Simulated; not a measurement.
# AlNi (Pm-3m): in-plane stress against strain, fitted and tested on a withheld row

The database entry behind the starting cell differs from later determinations by our own check (about 0.2 % short), so it need not match the best structure at ambient conditions.

System: AlNi (Pm-3m), 1 Al and 1 Ni in the cell. From the study “AlNi (Pm-3m): modes against biaxial strain in the (001) plane”.

Method: DFT PBEsol, scalar-relativistic, plane waves, PAW; PAW set soft_1. Settings shared by all rows: cutoff 420 eV. The runs are without spin polarisation, although the cell has an odd electron count. The PAW files were made for PBE; the program adapts parts of them to the functional of the run, but their partial waves stay those of PBE, an approximation that was not tested in this session. Only the zone centre was solved, so an instability at another wavevector cannot show here.

Stress is positive in compression; energies are extrapolated to zero smearing, and E0 is that at rest; the edges not held and the atoms are relaxed in each cell; all runs use 16×16×16 k points and Methfessel-Paxton smearing of 0.2 eV.

The table, with one value held back:

```
strain (%)  in-plane stress (GPa)
        -4                   5.96
        -3                   5.04
        -2                   3.58
        -1                      ?
         0                  -0.01
         1                  -2.10
         2                  -3.94
         3                  -5.69
         4                  -7.63
```

Fit the rows given and predict the in-plane stress at strain = -1 %.

**Law.** Hooke's law makes the stress proportional to the strain at first, and higher-order elasticity bends the line, so a cubic is fitted; stress is positive in compression. In symbols, σ = c0 + c1 x + c2 x² + c3 x³, x in %, with in-plane stress in GPa.

**Fit.** Least squares on 8 rows gives c0 = -0.0035102, c1 = -1.942, c2 = -0.048057 and c3 = 0.015475.

```csv
strain (%),computed,fit,computed − fit
-4,5.96,6.005,-0.045
-3,5.04,4.972,0.068
-2,3.58,3.564,0.016
0,-0.01,-0.004,-0.006
1,-2.10,-1.978,-0.122
2,-3.94,-3.956,0.016
3,-5.69,-5.844,0.154
4,-7.63,-7.550,-0.080
```

The slope at zero strain gives a biaxial modulus of −100 c1 = 194 GPa in the (001) plane.

**Prediction.** At strain = -1 % the law predicts 1.875 GPa. The computed value is 1.94 GPa, 0.065 above the prediction (3.5 % of it). The row lies between fitted rows, so this is an interpolation. The miss is about equal to the rms residual of the fit, 0.081.

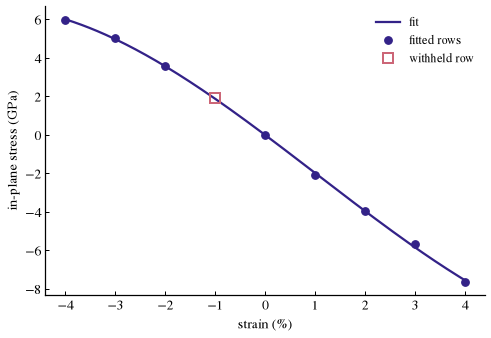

The rows, the fitted law and the withheld row.

Measured cost of this study's runs, whether or not they are used above (PBEsol, AlNi, 2 atoms, cutoff 420 eV), all on 4 threads of Intel Xeon at 2.50GHz (Skylake/Cascade Lake), shared host:

| run | k-mesh | runs | wall time |
| --- | --- | --- | --- |
| cell relaxation | 14×14×14 | 1 | 6.7 s |
| cell relaxation | 16×16×16 | 9 | 6.8 to 34 s each |
| DFPT phonons | 16×16×16 | 9 | 21 to 60 s each |

[Logs are printed without paths, hosts, clocks, repeated set-up lines and the standing remarks that a program may print on its own settings, such as how far it seeks lower states.]

[Hosts, paths, dates, database ids (printed as entryN), source tags and the programs' standing remarks are cut or masked in the printed files.]
